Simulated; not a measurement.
# Migration path: F_i in Rb₂SiAs₂

An F interstitial in Rb₂SiAs₂ (Ibam), in a supercell of 40 atoms with charge −1. A path for an F atom between two relaxed sites was found by the nudged elastic band method with three images, the highest of which climbs to the saddle (PBEsol). Points are images; the line only guides the eye.

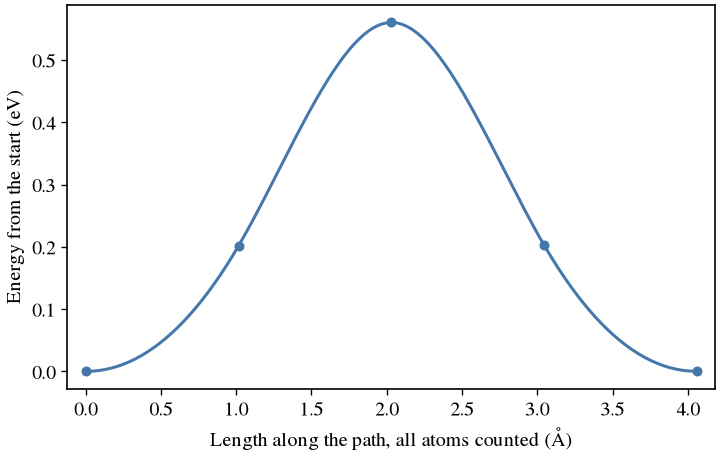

The barrier is 0.56 eV, the same both ways to within 0.01 eV. At the highest image the moving F atom is 2.46 Å from its nearest neighbour, a Rb atom, against 2.56 Å at the start. With an assumed attempt frequency of 10¹³ per second, that means about 3900 hops per second at 300 K. Charged cells stand in a uniform background. The host's structure is taken as given; whether Rb₂SiAs₂ has it at room conditions isn't tested.

Values given without a source come from calculations.

Cost of the run (nudged elastic band, PBEsol, Rb16Si8As16F, 41 atoms, charge -1, k-mesh 1×1×1, cutoff 420 eV): 73 s of wall time on 4 threads of AMD EPYC 9R45 (Zen 5), shared host.
